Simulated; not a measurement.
# YHSe: what the fields show

Input

```
crystal:
  lattice:
    - [3.8389301533, 0.0, 0.0]
    - [-1.9194650767, 3.3246110361, 0.0]
    - [0.0, 0.0, 3.9187510057]
  atoms:
    - { symbol: "Y", position: [0.0, 0.0, 0.0] }
    - { symbol: H, position: [0.3333333333, 0.6666666667, 0.0] }
    - { symbol: Se, position: [0.6666666667, 0.3333333333, 0.5] }
kpoints:
  mp_grid: { grid: [12, 12, 6] }
  band_path:
    path:
      - [0.0, 0.0, 0.0]
      - [0.5, 0.0, 0.0]
      - [0.3333333333, 0.3333333333, 0.0]
      - [0.0, 0.0, 0.5]
      - [0.5, 0.0, 0.5]
      - [0.3333333333, 0.3333333333, 0.5]
    npoints: 1
hamiltonian:
  xc: r2scan
scf:
  occupations: { method: fixed }
  n_extra_bands: 4
output:
  forces: true
  stress: true
  eigenvalues: true
  write_density: true
  write_potential: true
  elf: true
  volumetric_format: npy
```

Command:

```sh
dft run input.yaml --threads 2 --pin off --max-ram 2211MiB --backend cpu --events-out ev --progress --plain --runs-dir out
```

Below, planes, directions and counts refer to the conventional cell (a = 3.84 Å, b = 3.84 Å, c = 3.92 Å, α = 90.00°, β = 90.00°, γ = 120.00°).

Space group P-6m2; a structure from a database of computed crystals, not necessarily the ambient phase; started from the database structure prototype, which need not be the ambient phase.

These are results of DFT, r2SCAN, plane waves, PAW, not measurements.

Core electrons are frozen (PAW), and the valence fields are smoothed inside the atomic spheres.

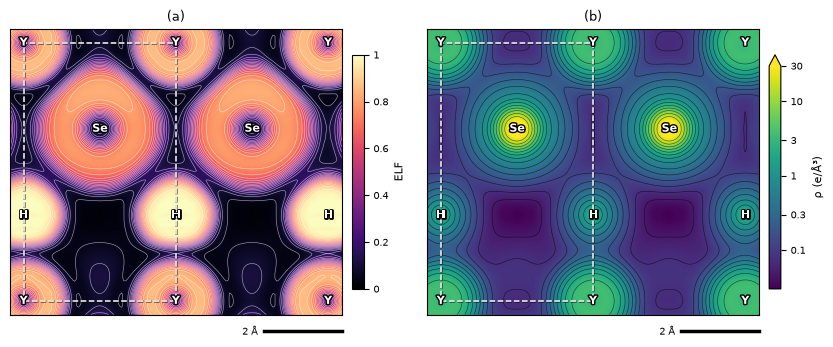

Figure 1. (a) ELF; (b) valence charge density (pseudo) on the (110) plane of the conventional cell.

Describe what can be read from this map.

The section cuts through Y, H and Se sites.
Y–H (2.22 Å): ρ is about 0.37 e/Å³ halfway; the ELF climbs to about 1 towards the hydrogen.
Y–Se (2.96 Å): the density is about 0.22 e/Å³ at the midpoint; the ELF is about 0.35 at the midpoint (a closed-shell, largely ionic contact).
Between the atoms the lowest density in this plane is 0.03 e/Å³.
The features right at Y lie inside the PAW spheres, where the map follows smoothed inner orbitals and isn't to be read closely.

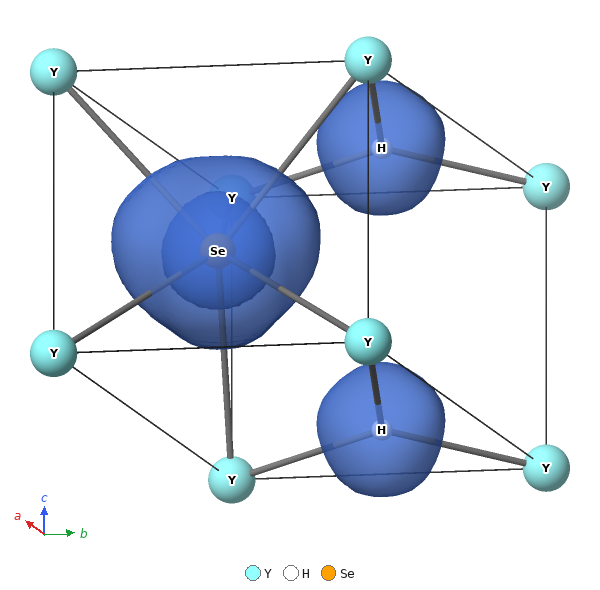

Figure 2. Isosurface of the ELF at 0.75 (blue), seen at an oblique angle. Core shells and regions of very low density are left out. Sticks mark near contacts.

Identify the bonds, lone pairs and shells in this picture.

The surface consists of one region around a hydrogen nucleus and one region wrapped around Se (its valence shell), counted in one cell of 3 atoms. Regions shared between cells count once.

Does the calculation give a band gap?

It is gapped, with a Kohn–Sham gap of 2.1 eV on the k-point mesh, an upper bound to the gap of this method.

Time and hardware: the r2SCAN single point behind this (3 atoms in its input) took 18 s on 2 threads of Arm Neoverse N1, with a peak memory of 0.51 GiB. The host was shared, so the time is rough. The program was a development build.
